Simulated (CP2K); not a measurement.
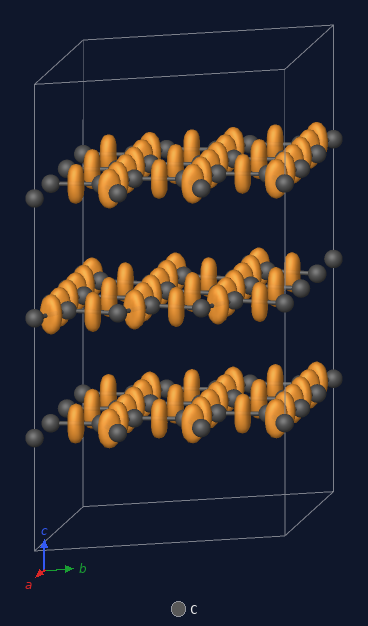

The picture shows: C (slab). Isosurface of the electron localisation function at 0.85 (orange), seen slightly off an axis. Core shells and regions of very low density are left out. Sticks mark near contacts.

Not relaxed (largest force 0.6 eV/Å).

These are results of CP2K, Kohn-Sham DFT of a periodic cell, PBE, GTH-PBE with SR-DZVP basis, not measurements.

```cif
data_structure
_symmetry_space_group_name_H-M 'P 1'
_symmetry_Int_Tables_number 1
_cell_length_a 2.4700
_cell_length_b 2.4700
_cell_length_c 21.8239
_cell_angle_alpha 90.000
_cell_angle_beta 90.000
_cell_angle_gamma 120.000
_cell_volume 115.31
loop_
_atom_site_label
_atom_site_type_symbol
_atom_site_fract_x
_atom_site_fract_y
_atom_site_fract_z
_atom_site_occupancy
C1 C 0.00000 0.00000 0.34366 1
C2 C 0.33333 0.66667 0.34521 1
C3 C 0.00000 0.00000 0.49922 1
C4 C 0.66667 0.33333 0.50078 1
C5 C 0.00000 0.00000 0.65479 1
C6 C 0.33333 0.66667 0.65634 1
```

### Where are the electrons localised?

At this value the surface marks out nine regions between bonded C–C atoms (shared pairs), counted in one cell of 6 atoms. Counts are for one cell; the picture repeats the cell along the surface.

Values along the shortest contacts:
C–C (1.43 Å): the ELF peaks at about 0.95 between the atoms, as expected for localised, covalent bonding.

Timing: the CP2K run behind this took 23 s on 4 MPI ranks of Intel Xeon Platinum 8488C (Sapphire Rapids). The command was `OMP_NUM_THREADS=1 mpirun -n 4 cp2k.psmp -i c_workfunction.inp -o c_workfunction.out`. The host was shared, so the time is rough.
